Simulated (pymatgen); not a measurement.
# X-ray and neutron powder patterns of V₄SiSb₂

V₄SiSb₂ in the tetragonal space group I4/mcm, with a = 9.867 Å and c = 4.693 Å (computed by DFT). Both patterns were computed from this one structure by kinematic theory, for Co Kα radiation (1.7903 Å) and neutrons of 2.52 Å (nuclear scattering alone). The axis Q = 4π sin θ/λ doesn’t depend on the wavelength, so lines of the same planes stand at the same place.

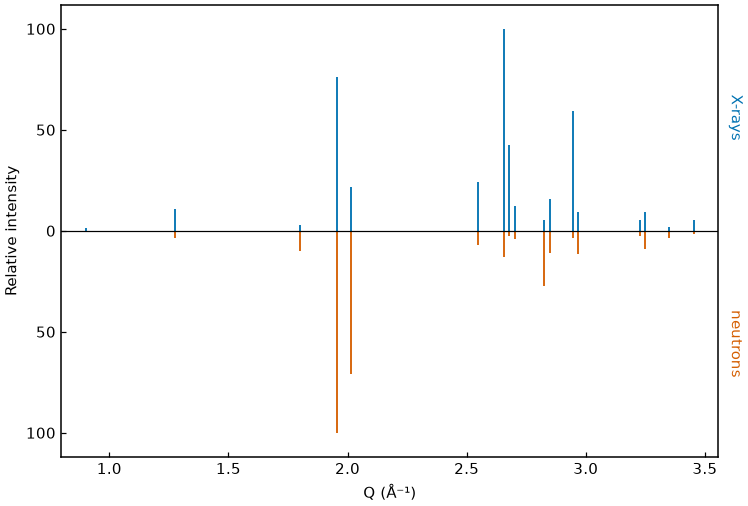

In the range that both cover, (321) (d = 2.364 Å) is the strongest line with X-rays and (211) (d = 3.215 Å) with neutrons. (310) goes from 22 % with X-rays to 71 % with neutrons. (321) goes from 100 % with X-rays to 13 % with neutrons. X-rays scatter from electrons, so Sb with 51 of them outweighs Si with 14, and the atoms' scattering falls off towards high Q. Neutrons scatter from nuclei, without such a fall-off, and with scattering lengths that have nothing to do with the number of electrons: 5.6 fm for Sb, −0.4 fm for V and 4.1 fm for Si. The negative sign of V means a phase opposite to that of the other nuclei. Both patterns are scaled to their strongest line in the range shown; lines under about 1 % are missing. The run says nothing on whether this crystal structure is the stable one.

Wall times of the underlying runs (pymatgen, V4SiSb2), all on 1 thread of Arm Neoverse V1, shared host:

| run | wall time |
| --- | --- |
| X-ray powder pattern | 1.6 s |
| neutron powder pattern | 1.6 s |
